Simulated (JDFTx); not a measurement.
Geometry relaxation of CsPbCl3 (part 1 of 3)

CsPbCl3 (5 atoms in the cell), computed with Kohn-Sham DFT of a periodic cell, PBE, SG15-PBE-1.2, no spin polarisation (JDFTx 1.7.0 (patched build)).

The structure derives from an entry of the Crystallography Open Database.

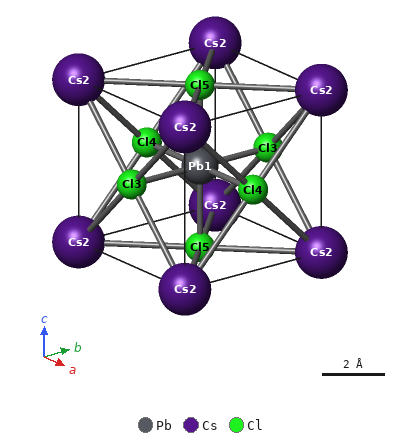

**Figure 1.** The starting structure (ball-and-stick view of the cell of the calculation, seen at an oblique angle; atoms are numbered from 1 in the order of the input). An atom can appear more than once, as a periodic image.

Input
```
lattice \
   10.5919149285     0.0000000000     0.0000000000 \
    0.0000000000    10.5919149285     0.0000000000 \
    0.0000000000     0.0000000000    10.5919149285
coords-type Lattice
ion Pb     0.5000000000     0.5000000000     0.5000000000 1
ion Cs     0.0000000000     0.0000000000     0.0000000000 1
ion Cl     0.5000000000     0.0000000000     0.5000000000 1
ion Cl     0.0000000000     0.5000000000     0.5000000000 1
ion Cl     0.5000000000     0.5000000000     0.0000000000 1

ion-species pseudo/Pb.upf
ion-species pseudo/Cs.upf
ion-species pseudo/Cl.upf
elec-cutoff 40 320
elec-ex-corr gga-PBE
kpoint-folding 1 1 1
elec-smearing Fermi 0.0018374661
elec-n-bands 30
electronic-SCF nIterations 100 energyDiffThreshold 1e-09
electronic-minimize nIterations 30 energyDiffThreshold 1e-7
forces-output-coords Cartesian
lattice-minimize nIterations 40 energyDiffThreshold 1e-6

dump-name run.$VAR
dump End Ecomponents EigStats BandEigs Kpoints Forces Stress
```

Command:
```bash
jdftx -c 1 -i CsPbCl3.in -o CsPbCl3.out
```

Log
```
*************** JDFTx 1.7.0 (patched build) ***************

Input parsed successfully to the following command list (including defaults):

basis kpoint-dependent
coords-type Lattice
core-overlap-check vector
coulomb-interaction Periodic
davidson-band-ratio 1.1
dump End Forces BandEigs EigStats Ecomponents Stress Kpoints
dump-name run.$VAR
elec-cutoff 40 320
elec-eigen-algo Davidson
elec-ex-corr gga-PBE
elec-n-bands 30 1
elec-smearing Fermi 0.00183747
electronic-minimize  \
	dirUpdateScheme      FletcherReeves \
	linminMethod         DirUpdateRecommended \
	nIterations          30 \
	history              15 \
	knormThreshold       0 \
	maxThreshold         no \
	energyDiffThreshold  1e-07 \
	nEnergyDiff          2 \
	convergeAll          no \
	alphaTstart          1 \
	alphaTmin            1e-10 \
	updateTestStepSize   yes \
	alphaTreduceFactor   0.1 \
	alphaTincreaseFactor 3 \
	nAlphaAdjustMax      3 \
	wolfeEnergy          0.0001 \
	wolfeGradient        0.9 \
	abortOnFailedStep    no \
	fdTest               no
electronic-scf  \
	nIterations	100 \
	energyDiffThreshold	1e-09 \
	residualThreshold	1e-07 \
	mixFraction	0.5 \
	qMetric	0.8 \
	history	10 \
	nEigSteps	2 \
	eigDiffThreshold	1e-08 \
	mixedVariable	Density \
	qKerker	0.8 \
	qKappa	-1 \
	verbose	no \
	mixFractionMag	1.5
exchange-regularization WignerSeitzTruncated
fluid None
fluid-ex-corr lda-TF lda-PZ
fluid-gummel-loop 10 1.000000e-05
fluid-minimize  \
	dirUpdateScheme      PolakRibiere \
	linminMethod         DirUpdateRecommended \
	nIterations          100 \
	history              15 \
	knormThreshold       0 \
	maxThreshold         no \
	energyDiffThreshold  0 \
	nEnergyDiff          2 \
	convergeAll          no \
	alphaTstart          1 \
	alphaTmin            1e-10 \
	updateTestStepSize   yes \
	alphaTreduceFactor   0.1 \
	alphaTincreaseFactor 3 \
	nAlphaAdjustMax      3 \
	wolfeEnergy          0.0001 \
	wolfeGradient        0.9 \
	abortOnFailedStep    no \
	fdTest               no
fluid-solvent H2O 55.338 ScalarEOS \
	epsBulk 78.4 \
	pMol 0.92466 \
	epsInf 1.77 \
	Pvap 1.06736e-10 \
	sigmaBulk 4.62e-05 \
	Rvdw 2.61727 \
	Res 1.42 \
	tauNuc 343133 \
	poleEl 15 7 1
forces-output-coords Cartesian
ion Pb   0.500000000000000   0.500000000000000   0.500000000000000 1
ion Cs   0.000000000000000   0.000000000000000   0.000000000000000 1
ion Cl   0.500000000000000   0.000000000000000   0.500000000000000 1
ion Cl   0.000000000000000   0.500000000000000   0.500000000000000 1
ion Cl   0.500000000000000   0.500000000000000   0.000000000000000 1
ion-species pseudo/Pb.upf
ion-species pseudo/Cs.upf
ion-species pseudo/Cl.upf
ion-width 0
ionic-minimize  \
	dirUpdateScheme      L-BFGS \
	linminMethod         DirUpdateRecommended \
	nIterations          0 \
	history              15 \
	knormThreshold       0.0001 \
	maxThreshold         no \
	energyDiffThreshold  1e-06 \
	nEnergyDiff          2 \
	convergeAll          no \
	alphaTstart          1 \
	alphaTmin            1e-10 \
	updateTestStepSize   yes \
	alphaTreduceFactor   0.1 \
	alphaTincreaseFactor 3 \
	nAlphaAdjustMax      3 \
	wolfeEnergy          0.0001 \
	wolfeGradient        0.9 \
	abortOnFailedStep    no \
	fdTest               no
kpoint   0.000000000000   0.000000000000   0.000000000000  1.00000000000000
kpoint-folding 1 1 1
latt-move-scale 1 1 1
latt-scale 1 1 1
lattice  \
	  10.591914928500000    0.000000000000000    0.000000000000000  \
	   0.000000000000000   10.591914928500000    0.000000000000000  \
	   0.000000000000000    0.000000000000000   10.591914928500000
lattice-minimize  \
	dirUpdateScheme      L-BFGS \
	linminMethod         DirUpdateRecommended \
	nIterations          40 \
	history              15 \
	knormThreshold       0 \
	maxThreshold         no \
	energyDiffThreshold  1e-06 \
	nEnergyDiff          2 \
	convergeAll          no \
	alphaTstart          1 \
	alphaTmin            1e-10 \
	updateTestStepSize   yes \
	alphaTreduceFactor   0.1 \
	alphaTincreaseFactor 3 \
	nAlphaAdjustMax      3 \
	wolfeEnergy          0.0001 \
	wolfeGradient        0.9 \
	abortOnFailedStep    no \
	fdTest               no
lcao-params -1 1e-06 0.00183747
pcm-variant GLSSA13
perturb-minimize  \
	nIterations            0 \
	algorithm              MINRES \
	residualTol            0.0001 \
	residualDiffThreshold  0.0001 \
	CGBypass               no \
	recomputeResidual      no
spintype no-spin
subspace-rotation-factor 1 yes
symmetries automatic
symmetry-threshold 0.0001

---------- Setting up symmetries ----------

Found 48 point-group symmetries of the bravais lattice
Found 48 space-group symmetries with basis
Applied RMS atom displacement 0 bohrs to make symmetries exact.

---------- Initializing the Grid ----------
R =
[      10.5919            0            0  ]
[            0      10.5919            0  ]
[            0            0      10.5919  ]
unit cell volume = 1188.29
G =
[   0.593206          0          0  ]
[          0   0.593206          0  ]
[          0          0   0.593206  ]
Minimum fftbox size, Smin = [  88  88  88  ]
Chosen fftbox size, S = [  90  90  90  ]

---------- Initializing tighter grid for wavefunction operations ----------
R =
[      10.5919            0            0  ]
[            0      10.5919            0  ]
[            0            0      10.5919  ]
unit cell volume = 1188.29
G =
[   0.593206          0          0  ]
[          0   0.593206          0  ]
[          0          0   0.593206  ]
Minimum fftbox size, Smin = [  64  64  64  ]
Chosen fftbox size, S = [  64  64  64  ]

---------- Exchange Correlation functional ----------
Initalized PBE GGA exchange.
Initalized PBE GGA correlation.

---------- Setting up pseudopotentials ----------
Width of ionic core gaussian charges (only for fluid interactions / plotting) set to 0

Reading pseudopotential file 'pseudo/Pb.upf':
  'Pb' pseudopotential, 'PBE' functional
  Generated using ONCVPSP code by D. R. Hamann
  14 valence electrons, 0 orbitals, 8 projectors, 602 radial grid points, with lMax = 3
  Core radius for overlap checks: 3.09 bohrs.

Reading pseudopotential file 'pseudo/Cs.upf':
  'Cs' pseudopotential, 'PBE' functional
  Generated using ONCVPSP code by D. R. Hamann
  9 valence electrons, 0 orbitals, 6 projectors, 602 radial grid points, with lMax = 2
  Core radius for overlap checks: 2.06 bohrs.

Reading pseudopotential file 'pseudo/Cl.upf':
  'Cl' pseudopotential, 'PBE' functional
  Generated using ONCVPSP code by D. R. Hamann
  7 valence electrons, 0 orbitals, 4 projectors, 602 radial grid points, with lMax = 1
  Core radius for overlap checks: 2.06 bohrs.

Initialized 3 species with 5 total atoms.

Folded 1 k-points by 1x1x1 to 1 k-points.

---------- Setting up k-points, bands, fillings ----------
No reducable k-points.
Computing the number of bands and number of electrons
Calculating initial fillings.
nElectrons:  44.000000   nBands: 30   nStates: 1

----- Setting up reduced wavefunction bases (one per k-point) -----
average nbasis = 14363.000 , ideal nbasis = 14358.446

---------- Setting up ewald sum ----------
Optimum gaussian width for ewald sums = 3.231391 bohr.
Real space sum over 729 unit cells with max indices [  4  4  4  ]
Reciprocal space sum over 2197 terms with max indices [  6  6  6  ]

---------- Allocating electronic variables ----------
Initializing wave functions:  (No orbitals for LCAO)  bandwidth-limited random numbers

--------- Lattice Minimization ---------

Setting the auxilliary hamiltonian equal to the subspace hamiltonian.

-------- Electronic minimization -----------
Will mix electronic density at each iteration.
	FillingsUpdate:  mu: +0.816372865  nElectrons: 44.000000
	FillingsUpdate:  mu: -0.529300989  nElectrons: 44.000000
SCF: Cycle:  0   F: -92.472468246501450   dF: -2.008e+01   |Residual|: 2.460e+00   |deigs|: 1.365e+00
	FillingsUpdate:  mu: -0.354397146  nElectrons: 44.000000
SCF: Cycle:  1   F: -103.053539442166340   dF: -1.058e+01   |Residual|: 2.529e+00   |deigs|: 3.130e-01
	FillingsUpdate:  mu: -0.266242803  nElectrons: 44.000000
SCF: Cycle:  2   F: -113.548664572319439   dF: -1.050e+01   |Residual|: 1.788e+00   |deigs|: 4.144e-01
	FillingsUpdate:  mu: -0.092886321  nElectrons: 44.000000
SCF: Cycle:  3   F: -109.052617341047736   dF: +4.496e+00   |Residual|: 1.503e+00   |deigs|: 2.701e-01
	FillingsUpdate:  mu: +0.417496592  nElectrons: 44.000000
SCF: Cycle:  4   F: -94.949973332688401   dF: +1.410e+01   |Residual|: 2.569e+00   |deigs|: 6.266e-01
	FillingsUpdate:  mu: +0.100000000  nElectrons: 44.000000
SCF: Cycle:  5   F: -121.767806065247669   dF: -2.682e+01   |Residual|: 6.839e-01   |deigs|: 1.976e-01
	FillingsUpdate:  mu: +0.196095564  nElectrons: 44.000000
SCF: Cycle:  6   F: -121.541696878575650   dF: +2.261e-01   |Residual|: 7.879e-01   |deigs|: 1.058e-01
	FillingsUpdate:  mu: +0.167548626  nElectrons: 44.000000
SCF: Cycle:  7   F: -122.201111344339637   dF: -6.594e-01   |Residual|: 3.199e-01   |deigs|: 1.321e-01
	FillingsUpdate:  mu: +0.193793346  nElectrons: 44.000000
SCF: Cycle:  8   F: -122.234931450455491   dF: -3.382e-02   |Residual|: 4.683e-01   |deigs|: 8.233e-02
	FillingsUpdate:  mu: +0.210723033  nElectrons: 44.000000
SCF: Cycle:  9   F: -122.283152050854511   dF: -4.822e-02   |Residual|: 2.454e-01   |deigs|: 4.372e-02
	FillingsUpdate:  mu: +0.211217380  nElectrons: 44.000000
SCF: Cycle: 10   F: -122.289238944223513   dF: -6.087e-03   |Residual|: 2.285e-01   |deigs|: 2.896e-03
	FillingsUpdate:  mu: +0.210325391  nElectrons: 44.000000
SCF: Cycle: 11   F: -122.324495145279215   dF: -3.526e-02   |Residual|: 7.790e-02   |deigs|: 4.912e-02
	FillingsUpdate:  mu: +0.215996706  nElectrons: 44.000000
SCF: Cycle: 12   F: -122.325067004412404   dF: -5.719e-04   |Residual|: 4.597e-02   |deigs|: 1.501e-02
	FillingsUpdate:  mu: +0.217190551  nElectrons: 44.000000
SCF: Cycle: 13   F: -122.327080251569754   dF: -2.013e-03   |Residual|: 3.334e-02   |deigs|: 7.846e-03
	FillingsUpdate:  mu: +0.218418414  nElectrons: 44.000000
SCF: Cycle: 14   F: -122.328318729238873   dF: -1.238e-03   |Residual|: 2.645e-02   |deigs|: 3.686e-03
	FillingsUpdate:  mu: +0.219851611  nElectrons: 44.000000
SCF: Cycle: 15   F: -122.330347342597861   dF: -2.029e-03   |Residual|: 8.149e-03   |deigs|: 1.453e-02
	FillingsUpdate:  mu: +0.219669864  nElectrons: 44.000000
SCF: Cycle: 16   F: -122.330364291601057   dF: -1.695e-05   |Residual|: 5.886e-03   |deigs|: 6.869e-04
	FillingsUpdate:  mu: +0.219652896  nElectrons: 44.000000
SCF: Cycle: 17   F: -122.330374230413682   dF: -9.939e-06   |Residual|: 4.254e-03   |deigs|: 4.765e-04
	FillingsUpdate:  mu: +0.219791053  nElectrons: 44.000000
SCF: Cycle: 18   F: -122.330380247236917   dF: -6.017e-06   |Residual|: 1.429e-03   |deigs|: 4.252e-04
	FillingsUpdate:  mu: +0.219787979  nElectrons: 44.000000
SCF: Cycle: 19   F: -122.330381930409928   dF: -1.683e-06   |Residual|: 4.269e-04   |deigs|: 3.713e-04
	FillingsUpdate:  mu: +0.219782699  nElectrons: 44.000000
SCF: Cycle: 20   F: -122.330382202565346   dF: -2.722e-07   |Residual|: 1.977e-04   |deigs|: 6.480e-05
	FillingsUpdate:  mu: +0.219778377  nElectrons: 44.000000
SCF: Cycle: 21   F: -122.330382240282887   dF: -3.772e-08   |Residual|: 1.239e-04   |deigs|: 7.002e-05
	FillingsUpdate:  mu: +0.219779387  nElectrons: 44.000000
SCF: Cycle: 22   F: -122.330382255747139   dF: -1.546e-08   |Residual|: 2.892e-05   |deigs|: 3.411e-05
	FillingsUpdate:  mu: +0.219778976  nElectrons: 44.000000
SCF: Cycle: 23   F: -122.330382260854407   dF: -5.107e-09   |Residual|: 1.332e-05   |deigs|: 7.525e-06
	FillingsUpdate:  mu: +0.219779049  nElectrons: 44.000000
SCF: Cycle: 24   F: -122.330382262335107   dF: -1.481e-09   |Residual|: 1.178e-05   |deigs|: 1.285e-06
	FillingsUpdate:  mu: +0.219778967  nElectrons: 44.000000
SCF: Cycle: 25   F: -122.330382263055725   dF: -7.206e-10   |Residual|: 4.796e-06   |deigs|: 2.021e-06
	FillingsUpdate:  mu: +0.219778920  nElectrons: 44.000000
SCF: Cycle: 26   F: -122.330382263388600   dF: -3.329e-10   |Residual|: 2.679e-06   |deigs|: 1.252e-06
SCF: Converged (|Delta E|<1.000000e-09 for 2 iters).

Setting wave functions to eigenvectors of Hamiltonian
# Lattice vectors:
R =
[      10.5919            0            0  ]
[            0      10.5919            0  ]
[            0            0      10.5919  ]
unit cell volume = 1188.29

# Strain tensor in Cartesian coordinates:
[            0            0            0  ]
[            0            0            0  ]
[            0            0            0  ]

# Stress tensor in Cartesian coordinates [Eh/a0^3]:
[  5.31855e-05            0            0  ]
[            0  5.31855e-05            0  ]
[            0            0  5.31855e-05  ]

# Ionic positions in lattice coordinates:
ion Pb   0.500000000000000   0.500000000000000   0.500000000000000 1
ion Cs   0.000000000000000   0.000000000000000   0.000000000000000 1
ion Cl   0.500000000000000   0.000000000000000   0.500000000000000 1
ion Cl   0.000000000000000   0.500000000000000   0.500000000000000 1
ion Cl   0.500000000000000   0.500000000000000   0.000000000000000 1

# Forces in Cartesian coordinates:
force Pb   0.000000000000000   0.000000000000000   0.000000000000000 1
force Cs   0.000000000000000   0.000000000000000   0.000000000000000 1
force Cl   0.000000000000000  -0.000000000000000   0.000000000000000 1
force Cl   0.000000000000000   0.000000000000000  -0.000000000000000 1
force Cl   0.000000000000000  -0.000000000000000   0.000000000000000 1

# Energy components:
   Eewald =      -87.4707110450566176
       EH =       32.3457214113799907
     Eloc =      -93.0013787089020951
      Enl =       -4.0034886986354472
      Exc =      -19.0065145912288180
       KE =       48.8059893690543802
-------------------------------------
     Etot =     -122.3303822633886000
       TS =        0.0000000000000002
-------------------------------------
        F =     -122.3303822633886000

LatticeMinimize: Iter:   0  F: -122.330382263388600  |grad|_K:  1.033e-02

-------- Electronic minimization -----------
Will mix electronic density at each iteration.
	FillingsUpdate:  mu: +0.219778920  nElectrons: 44.000000
	FillingsUpdate:  mu: +0.220483816  nElectrons: 44.000000
SCF: Cycle:  0   F: -122.330468003060389   dF: -4.109e-05   |Residual|: 5.604e-03   |deigs|: 2.048e-06
	FillingsUpdate:  mu: +0.220461918  nElectrons: 44.000000
SCF: Cycle:  1   F: -122.330483200888295   dF: -1.520e-05   |Residual|: 2.314e-03   |deigs|: 4.857e-04
	FillingsUpdate:  mu: +0.220445896  nElectrons: 44.000000
SCF: Cycle:  2   F: -122.330487267400855   dF: -4.067e-06   |Residual|: 3.751e-04   |deigs|: 3.763e-04
	FillingsUpdate:  mu: +0.220442413  nElectrons: 44.000000
SCF: Cycle:  3   F: -122.330487518123988   dF: -2.507e-07   |Residual|: 1.364e-04   |deigs|: 3.395e-05
	FillingsUpdate:  mu: +0.220436461  nElectrons: 44.000000
SCF: Cycle:  4   F: -122.330487576154667   dF: -5.803e-08   |Residual|: 8.597e-05   |deigs|: 4.530e-05
	FillingsUpdate:  mu: +0.220434725  nElectrons: 44.000000
SCF: Cycle:  5   F: -122.330487584846622   dF: -8.692e-09   |Residual|: 3.738e-05   |deigs|: 7.462e-06
	FillingsUpdate:  mu: +0.220434052  nElectrons: 44.000000
SCF: Cycle:  6   F: -122.330487587053852   dF: -2.207e-09   |Residual|: 1.881e-05   |deigs|: 2.256e-06
	FillingsUpdate:  mu: +0.220434611  nElectrons: 44.000000
SCF: Cycle:  7   F: -122.330487587709939   dF: -6.561e-10   |Residual|: 6.294e-06   |deigs|: 2.986e-06
	FillingsUpdate:  mu: +0.220434783  nElectrons: 44.000000
SCF: Cycle:  8   F: -122.330487587959169   dF: -2.492e-10   |Residual|: 3.189e-06   |deigs|: 2.000e-06
SCF: Converged (|Delta E|<1.000000e-09 for 2 iters).

Setting wave functions to eigenvectors of Hamiltonian
LatticeMinimize: 	Wolfe criterion not satisfied: alpha: 1  (E-E0)/|gdotd0|: -0.986107  gdotd/gdotd0: 0.971262 (taking cubic step)

-------- Electronic minimization -----------
Will mix electronic density at each iteration.
	FillingsUpdate:  mu: +0.220434783  nElectrons: 44.000000
	FillingsUpdate:  mu: +0.221849508  nElectrons: 44.000000
SCF: Cycle:  0   F: -122.330611013108125   dF: -1.650e-04   |Residual|: 1.121e-02   |deigs|: 8.182e-06
	FillingsUpdate:  mu: +0.221806617  nElectrons: 44.000000
SCF: Cycle:  1   F: -122.330671332674996   dF: -6.032e-05   |Residual|: 4.638e-03   |deigs|: 9.708e-04
	FillingsUpdate:  mu: +0.221774327  nElectrons: 44.000000
SCF: Cycle:  2   F: -122.330687576180907   dF: -1.624e-05   |Residual|: 7.470e-04   |deigs|: 7.549e-04
	FillingsUpdate:  mu: +0.221766968  nElectrons: 44.000000
SCF: Cycle:  3   F: -122.330688660521929   dF: -1.084e-06   |Residual|: 2.728e-04   |deigs|: 6.984e-05
	FillingsUpdate:  mu: +0.221754923  nElectrons: 44.000000
SCF: Cycle:  4   F: -122.330688927234206   dF: -2.667e-07   |Residual|: 1.906e-04   |deigs|: 9.076e-05
	FillingsUpdate:  mu: +0.221751206  nElectrons: 44.000000
SCF: Cycle:  5   F: -122.330688973068376   dF: -4.583e-08   |Residual|: 8.171e-05   |deigs|: 1.682e-05
	FillingsUpdate:  mu: +0.221749737  nElectrons: 44.000000
SCF: Cycle:  6   F: -122.330688983409942   dF: -1.034e-08   |Residual|: 4.027e-05   |deigs|: 5.403e-06
	FillingsUpdate:  mu: +0.221750703  nElectrons: 44.000000
SCF: Cycle:  7   F: -122.330688986279043   dF: -2.869e-09   |Residual|: 1.260e-05   |deigs|: 5.691e-06
	FillingsUpdate:  mu: +0.221751023  nElectrons: 44.000000
SCF: Cycle:  8   F: -122.330688987276289   dF: -9.972e-10   |Residual|: 6.299e-06   |deigs|: 3.603e-06
	FillingsUpdate:  mu: +0.221751802  nElectrons: 44.000000
SCF: Cycle:  9   F: -122.330688987612234   dF: -3.359e-10   |Residual|: 2.461e-06   |deigs|: 1.371e-06
SCF: Converged (|Delta E|<1.000000e-09 for 2 iters).

Setting wave functions to eigenvectors of Hamiltonian
LatticeMinimize: 	Wolfe criterion not satisfied: alpha: 3  (E-E0)/|gdotd0|: -2.87172  gdotd/gdotd0: 0.912897 (taking cubic step)
```
